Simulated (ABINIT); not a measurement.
## ZnSe (Stilleite): a self-consistent loop beyond G0W0, cycle by cycle

How far does self-consistency move the gap of ZnSe (Stilleite)?

Program: ABINIT 10.8.3. Level of theory: LDA and many-body steps on it, plane waves. Results are calculated unless marked as measured.

**The experiments to reproduce.**

- Gap 2.695 ± 0.003 eV: excitonic gap from free-exciton PL, not corrected for exciton binding; photoluminescence; 300 K; bulk crystal (Bridgman-grown crystal, polished and etched) (“Alloy Disordering Effects on the Thermal Conductivity and Energy Gap Temperature Dependence of Cd1−xZnxSe Ternary Crystals Grown by the Bridgman Method”, 2023, pmc:10253836).

This is a report of a sequence of runs, with most program output left out.

### 1. The structure

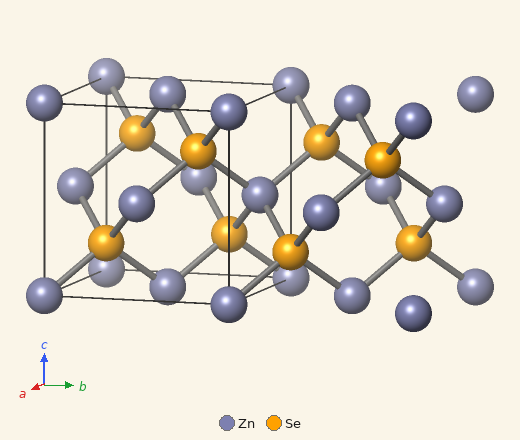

The starting structure, seen slightly off an axis (zinc blue, selenium orange). 1×2×1 cells are drawn. This picture shows the conventional cell, with its axes. Bonds to atoms that aren't drawn are left out. Some periodic images of atoms are drawn too.

The cell and positions come from the Crystallography Open Database and are kept as given unless a step says otherwise.

### 2. Empty states on the mesh, 4×4×4 mesh, 117 bands

This step: ABINIT 10.8.3; DFT, LDA, plane waves, norm-conserving pseudopotentials.

The sums over transitions need many empty states on a uniform mesh; this step solves for them.

Contents of run.abi:

```
acell 3*1.0 Angstrom
rprim 
  -0.000000000000 2.833800000000 2.833800000000
  2.833800000000 -0.000000000000 2.833800000000
  2.833800000000 2.833800000000 0.000000000000
ntypat 2
znucl 30 34
natom 2
typat 1 2
xred 
  0.000000000000 0.000000000000 0.000000000000
  0.250000000000 0.250000000000 0.250000000000
pp_dirpath "pseudos"
pseudos "Zn.upf, Se.upf"
ecut 48
ngkpt 4 4 4
nshiftk 1
shiftk 0 0 0
kptopt 1
chksymbreak 0
iscf -2
irdden 1
istwfk *1
nband 117
nbdbuf 10
tolwfr 1e-09
nstep 60
prtvol 0
indata_prefix "in"
outdata_prefix "out"
tmpdata_prefix "tmp"
```

Run with:

```bash
$ OMP_NUM_THREADS=1 mpirun -n 4 abinit run.abi > log
```

The job ended after 34 s (4 MPI ranks of Arm Neoverse V1, shared host; peak memory 0.36 GiB; 2.2 min of CPU time).

This step gave:

| Quantity | Value |
| --- | --- |
| gap | 1.028 eV |
| k of the valence top | 0, 0, 0 |
| k of the conduction bottom | 0, 0, 0 |
| least direct gap | 1.028 eV |
| k points computed | 8 |
| lowest point of the top converged band, above the valence top | 77.5231 eV |

On this mesh the gap is 1.028 eV.

The density comes from a self-consistent run that is not shown.

### 3. Screening, 4×4×4 mesh, 107 bands, screening to 166 eV

The RPA dielectric matrix is built and inverted for each q.

This step: RPA screening on LDA, plane waves, norm-conserving pseudopotentials.

run.abi: that of step 2 with these lines changed.

```diff
@@ -20,10 +20,11 @@
 chksymbreak 0
-iscf -2
-irdden 1
 istwfk *1
-nband 117
-nbdbuf 10
-tolwfr 1e-09
-nstep 60
-prtvol 0
+occopt 1
+irdwfk 1
+optdriver 3
+nband 107
+ecuteps 6.1
+inclvkb 2
+awtr 1
+symchi 1
 indata_prefix "in"
```

The job ended after 65 s (4 MPI ranks; peak memory 1.2 GiB).

This step gave:

```
ε∞ with local fields, on this mesh, along the program's q direction : 19.53
the same without local fields                                       : 20.64
plasma frequency                                                    : 36.51 eV
plane waves in the screening matrix                                 : 229
```

Local fields lower ε∞ by 5 %. On a Γ-centred mesh this coarse the value itself is usually too large, while a short band sum pulls it down.

### 4. G0W0

The self-energy is evaluated for the states that the input lists, and the levels follow from it, in one-shot runs by the linearised quasiparticle equation.

This step: G0W0 on LDA, plane waves, norm-conserving pseudopotentials.

run.abi: that of step 3 with these lines changed.

```diff
@@ -23,8 +23,19 @@
 irdwfk 1
-optdriver 3
+optdriver 4
 nband 107
+gwcalctyp 0
+ecutsigx 48
+symsigma 1
+nkptgw 3
+kptgw 
+  0.0000000000 0.0000000000 0.0000000000
+  0.5000000000 0.0000000000 0.0000000000
+  0.5000000000 0.5000000000 0.0000000000
+bdgw 
+  20 26
+  21 25
+  21 24
 ecuteps 6.1
-inclvkb 2
-awtr 1
-symchi 1
+irdscr 1
+ppmodel 1
 indata_prefix "in"
```

Wall time 20 s (4 MPI ranks); peak memory 1 GiB.

This step gave:

```
G0W0 gap on the points computed              : 1.989 eV
starting gap on the mesh                     : 1.028 eV
k of the valence top                         : 0, 0, 0
k of the conduction bottom                   : 0, 0, 0
Z at the valence top                         : 0.798
Z at the conduction bottom                   : 0.814
least direct G0W0 gap on the computed points : 1.989 eV
```

The gap on the mesh goes from 1.03 eV to 1.99 eV, a correction of +0.96 eV.

### 5. QSGW, cycle 1

This step: QSGW on LDA, plane waves, norm-conserving pseudopotentials.

run.abi: that of step 4 with these lines changed.

```diff
@@ -25,14 +25,24 @@
 nband 107
-gwcalctyp 0
+gwcalctyp 28
 ecutsigx 48
-symsigma 1
-nkptgw 3
+symsigma 0
+nkptgw 8
 kptgw 
   0.0000000000 0.0000000000 0.0000000000
+  0.2500000000 0.0000000000 0.0000000000
   0.5000000000 0.0000000000 0.0000000000
+  0.2500000000 0.2500000000 0.0000000000
+  0.5000000000 0.2500000000 0.0000000000
+  -0.2500000000 0.2500000000 0.0000000000
   0.5000000000 0.5000000000 0.0000000000
+  -0.2500000000 0.5000000000 0.2500000000
 bdgw 
-  20 26
-  21 25
-  21 24
+  15 32
+  15 32
+  15 32
+  15 32
+  15 32
+  15 32
+  15 32
+  15 32
 ecuteps 6.1
@@ -40,2 +50,3 @@
 ppmodel 1
+rhoqpmix 0.3
 indata_prefix "in"
```

Elapsed: 6.6 min, on 4 MPI ranks; peak memory 1.9 GiB.

This step gave:

| Quantity | Value |
| --- | --- |
| quasiparticle gap on the mesh | 2.192 eV |
| gap of the density functional on the mesh | 1.028 eV |
| k of the valence top | 0, 0, 0 |
| k of the conduction bottom | 0, 0, 0 |
| Z at the valence top | 1 |
| Z at the conduction bottom | 1 |
| least direct quasiparticle gap on the computed points | 2.192 eV |

Against G0W0 in ABINIT (4×4×4 mesh, 107 bands, screening to 166 eV, Godby-Needs plasmon pole), the gap moves by +0.203 eV.

### 6. Screening, 4×4×4 mesh, 107 bands, screening to 166 eV

This step: RPA screening on LDA, plane waves, norm-conserving pseudopotentials.

Contents of run.abi:

```
acell 3*1.0 Angstrom
rprim 
  -0.000000000000 2.833800000000 2.833800000000
  2.833800000000 -0.000000000000 2.833800000000
  2.833800000000 2.833800000000 0.000000000000
ntypat 2
znucl 30 34
natom 2
typat 1 2
xred 
  0.000000000000 0.000000000000 0.000000000000
  0.250000000000 0.250000000000 0.250000000000
pp_dirpath "pseudos"
pseudos "Zn.upf, Se.upf"
ecut 48
ngkpt 4 4 4
nshiftk 1
shiftk 0 0 0
kptopt 1
chksymbreak 0
istwfk *1
occopt 1
irdwfk 1
optdriver 3
nband 107
ecuteps 6.1
inclvkb 2
awtr 1
symchi 1
gwcalctyp 28
mbpt_sciss 1.169 eV
nqptdm 1
qptdm 
  0 0 0
indata_prefix "in"
outdata_prefix "out"
tmpdata_prefix "tmp"
```

Wall time 11 s (4 MPI ranks); peak memory 1 GiB.

This step gave:

| Quantity | Value |
| --- | --- |
| ε∞ with local fields, on this mesh, along the program's q direction | 12.32 |
| the same without local fields | 13.05 |
| plasma frequency | 36.51 eV |
| plane waves in the screening matrix | 229 |

This screening uses the functional's bands under a rigid shift, the mean opening of the cycle before.

### 7. Screening, 4×4×4 mesh, 107 bands, screening to 166 eV

This step: RPA screening on LDA from quasiparticle energies and orbitals, plane waves, norm-conserving pseudopotentials.

run.abi: that of step 6 with these lines changed.

```diff
@@ -29,7 +29,13 @@
 symchi 1
+irdqps 1
 gwcalctyp 28
-mbpt_sciss 1.169 eV
-nqptdm 1
+nqptdm 7
 qptdm 
-  0 0 0
+  0.2500000000 0.0000000000 0.0000000000
+  0.5000000000 0.0000000000 0.0000000000
+  0.2500000000 0.2500000000 0.0000000000
+  0.5000000000 0.2500000000 0.0000000000
+  -0.2500000000 0.2500000000 0.0000000000
+  0.5000000000 0.5000000000 0.0000000000
+  -0.2500000000 0.5000000000 0.2500000000
 indata_prefix "in"
```

Contents of mrgscr.stdin:

```
2
merged
q0_SCR
out_SCR
1
```

Run with:

```bash
$ OMP_NUM_THREADS=1 mpirun -n 4 abinit run.abi > log; mrgscr < mrgscr.stdin
```

Elapsed: 48 s, on 4 MPI ranks; peak memory 1.1 GiB.

Numbers from this step:

* plasma frequency: 36.51 eV
* plane waves in the screening matrix: 229

This screening reads the quasiparticle levels of the cycle before.

### 8. QSGW, cycle 2

The corrected levels of the last cycle go back in.

This step: QSGW on LDA, plane waves, norm-conserving pseudopotentials.

run.abi: that of step 7 with these lines changed.

```diff
@@ -23,12 +23,10 @@
 irdwfk 1
-optdriver 3
+optdriver 4
 nband 107
-ecuteps 6.1
-inclvkb 2
-awtr 1
-symchi 1
-irdqps 1
 gwcalctyp 28
-nqptdm 7
-qptdm 
+ecutsigx 48
+symsigma 0
+nkptgw 8
+kptgw 
+  0.0000000000 0.0000000000 0.0000000000
   0.2500000000 0.0000000000 0.0000000000
@@ -40,2 +38,16 @@
   -0.2500000000 0.5000000000 0.2500000000
+bdgw 
+  15 32
+  15 32
+  15 32
+  15 32
+  15 32
+  15 32
+  15 32
+  15 32
+ecuteps 6.1
+irdscr 1
+ppmodel 1
+irdqps 1
+rhoqpmix 0.3
 indata_prefix "in"
```

Run with:

```bash
$ OMP_NUM_THREADS=1 mpirun -n 4 abinit run.abi > log
```

The job ended after 6.5 min (4 MPI ranks; peak memory 1.9 GiB; 26 min of CPU time).

Numbers from this step:

- quasiparticle gap on the mesh: 2.374 eV
- gap of the density functional on the mesh: 1.028 eV
- k of the valence top: 0, 0, 0
- k of the conduction bottom: 0, 0, 0
- least direct quasiparticle gap on the computed points: 2.374 eV

Against the cycle before, the gap moves by +0.182 eV.

### 9. Screening, 4×4×4 mesh, 107 bands, screening to 166 eV

This step: RPA screening on LDA, plane waves, norm-conserving pseudopotentials.

Contents of run.abi:

```
acell 3*1.0 Angstrom
rprim 
  -0.000000000000 2.833800000000 2.833800000000
  2.833800000000 -0.000000000000 2.833800000000
  2.833800000000 2.833800000000 0.000000000000
ntypat 2
znucl 30 34
natom 2
typat 1 2
xred 
  0.000000000000 0.000000000000 0.000000000000
  0.250000000000 0.250000000000 0.250000000000
pp_dirpath "pseudos"
pseudos "Zn.upf, Se.upf"
ecut 48
ngkpt 4 4 4
nshiftk 1
shiftk 0 0 0
kptopt 1
chksymbreak 0
istwfk *1
occopt 1
irdwfk 1
optdriver 3
nband 107
ecuteps 6.1
inclvkb 2
awtr 1
symchi 1
gwcalctyp 28
mbpt_sciss 1.357 eV
nqptdm 1
qptdm 
  0 0 0
indata_prefix "in"
outdata_prefix "out"
tmpdata_prefix "tmp"
```

Run time: 11 s. Hardware: 4 MPI ranks; peak memory 1 GiB.

Numbers from this step:

```yaml
eps_infinity_with_local_fields_on_this_mesh_along_the_program_s_q_direction: 11.74
the_same_without_local_fields: 12.43
plasma_frequency: 36.51 eV
plane_waves_in_the_screening_matrix: 229
```

This screening uses the functional's bands under a rigid shift, the mean opening of the cycle before.

### 10. Screening, 4×4×4 mesh, 107 bands, screening to 166 eV

This step: RPA screening on LDA from quasiparticle energies and orbitals, plane waves, norm-conserving pseudopotentials.

run.abi: that of step 9 with these lines changed.

```diff
@@ -29,7 +29,13 @@
 symchi 1
+irdqps 1
 gwcalctyp 28
-mbpt_sciss 1.357 eV
-nqptdm 1
+nqptdm 7
 qptdm 
-  0 0 0
+  0.2500000000 0.0000000000 0.0000000000
+  0.5000000000 0.0000000000 0.0000000000
+  0.2500000000 0.2500000000 0.0000000000
+  0.5000000000 0.2500000000 0.0000000000
+  -0.2500000000 0.2500000000 0.0000000000
+  0.5000000000 0.5000000000 0.0000000000
+  -0.2500000000 0.5000000000 0.2500000000
 indata_prefix "in"
```

mrgscr.stdin is that of step 7.

Run with:

```bash
$ OMP_NUM_THREADS=1 mpirun -n 4 abinit run.abi > log; mrgscr < mrgscr.stdin
```

Elapsed: 46 s, on 4 MPI ranks; peak memory 1.1 GiB.

Numbers from this step:

| Item | Value |
| --- | --- |
| plasma frequency | 36.51 eV |
| plane waves in the screening matrix | 229 |

This screening reads the quasiparticle levels of the cycle before.

### 11. QSGW, cycle 3

This step: QSGW on LDA, plane waves, norm-conserving pseudopotentials.

run.abi: that of step 10 with these lines changed.

```diff
@@ -23,12 +23,10 @@
 irdwfk 1
-optdriver 3
+optdriver 4
 nband 107
-ecuteps 6.1
-inclvkb 2
-awtr 1
-symchi 1
-irdqps 1
 gwcalctyp 28
-nqptdm 7
-qptdm 
+ecutsigx 48
+symsigma 0
+nkptgw 8
+kptgw 
+  0.0000000000 0.0000000000 0.0000000000
   0.2500000000 0.0000000000 0.0000000000
@@ -40,2 +38,16 @@
   -0.2500000000 0.5000000000 0.2500000000
+bdgw 
+  15 32
+  15 32
+  15 32
+  15 32
+  15 32
+  15 32
+  15 32
+  15 32
+ecuteps 6.1
+irdscr 1
+ppmodel 1
+irdqps 1
+rhoqpmix 0.3
 indata_prefix "in"
```

Run with:

```bash
$ OMP_NUM_THREADS=1 mpirun -n 4 abinit run.abi > log
```

Run time: 6.2 min. Hardware: 4 MPI ranks; peak memory 1.9 GiB; 25 min of CPU time.

Numbers from this step:

| Item | Value |
| --- | --- |
| quasiparticle gap on the mesh | 2.450 eV |
| gap of the density functional on the mesh | 1.028 eV |
| k of the valence top | 0, 0, 0 |
| k of the conduction bottom | 0, 0, 0 |
| least direct quasiparticle gap on the computed points | 2.450 eV |

Against the cycle before, the gap moves by +0.076 eV.

### 12. Screening, 4×4×4 mesh, 107 bands, screening to 166 eV

This step: RPA screening on LDA, plane waves, norm-conserving pseudopotentials.

Contents of run.abi:

```
acell 3*1.0 Angstrom
rprim 
  -0.000000000000 2.833800000000 2.833800000000
  2.833800000000 -0.000000000000 2.833800000000
  2.833800000000 2.833800000000 0.000000000000
ntypat 2
znucl 30 34
natom 2
typat 1 2
xred 
  0.000000000000 0.000000000000 0.000000000000
  0.250000000000 0.250000000000 0.250000000000
pp_dirpath "pseudos"
pseudos "Zn.upf, Se.upf"
ecut 48
ngkpt 4 4 4
nshiftk 1
shiftk 0 0 0
kptopt 1
chksymbreak 0
istwfk *1
occopt 1
irdwfk 1
optdriver 3
nband 107
ecuteps 6.1
inclvkb 2
awtr 1
symchi 1
gwcalctyp 28
mbpt_sciss 1.427 eV
nqptdm 1
qptdm 
  0 0 0
indata_prefix "in"
outdata_prefix "out"
tmpdata_prefix "tmp"
```

Wall time 11 s (4 MPI ranks); peak memory 1 GiB.

Numbers from this step:

```
ε∞ with local fields, on this mesh, along the program's q direction : 11.54
the same without local fields                                       : 12.22
plasma frequency                                                    : 36.51 eV
plane waves in the screening matrix                                 : 229
```

This screening uses the functional's bands under a rigid shift, the mean opening of the cycle before.

### 13. Screening, 4×4×4 mesh, 107 bands, screening to 166 eV

This step: RPA screening on LDA from quasiparticle energies and orbitals, plane waves, norm-conserving pseudopotentials.

run.abi: that of step 12 with these lines changed.

```diff
@@ -29,7 +29,13 @@
 symchi 1
+irdqps 1
 gwcalctyp 28
-mbpt_sciss 1.427 eV
-nqptdm 1
+nqptdm 7
 qptdm 
-  0 0 0
+  0.2500000000 0.0000000000 0.0000000000
+  0.5000000000 0.0000000000 0.0000000000
+  0.2500000000 0.2500000000 0.0000000000
+  0.5000000000 0.2500000000 0.0000000000
+  -0.2500000000 0.2500000000 0.0000000000
+  0.5000000000 0.5000000000 0.0000000000
+  -0.2500000000 0.5000000000 0.2500000000
 indata_prefix "in"
```

mrgscr.stdin is that of step 10.

Run with:

```bash
$ OMP_NUM_THREADS=1 mpirun -n 4 abinit run.abi > log; mrgscr < mrgscr.stdin
```

Run time: 46 s. Hardware: 4 MPI ranks; peak memory 1.1 GiB; 3 min of CPU time.

This step gave:

- plasma frequency: 36.51 eV
- plane waves in the screening matrix: 229

This screening reads the quasiparticle levels of the cycle before.

[end of part 1 of 2]

[Paths, hosts, dates, memory and timing lines, banners, echoed tables and standing remarks are left out of the program output.]

[Logs are printed without paths, hosts, clocks, repeated set-up lines and the standing remarks that a program may print on its own settings, such as how far it seeks lower states.]

[Runs of the session that timed out or met a known fault of the program may be left out.]

[Hosts, paths, dates, database ids (printed as entryN), source tags and the programs' standing remarks are cut or masked in the printed files.]

[G0W0 gaps are taken among the corrected bands and points alone; a level outside them can change the order at an edge.]

[Where the unnamed code stands beside ABINIT at settings called matched, ABINIT's density can come from a denser mesh and the files from another edition; pairs whose starting gaps differed by over 0.03 eV were left out, so agreement reads better than it is.]
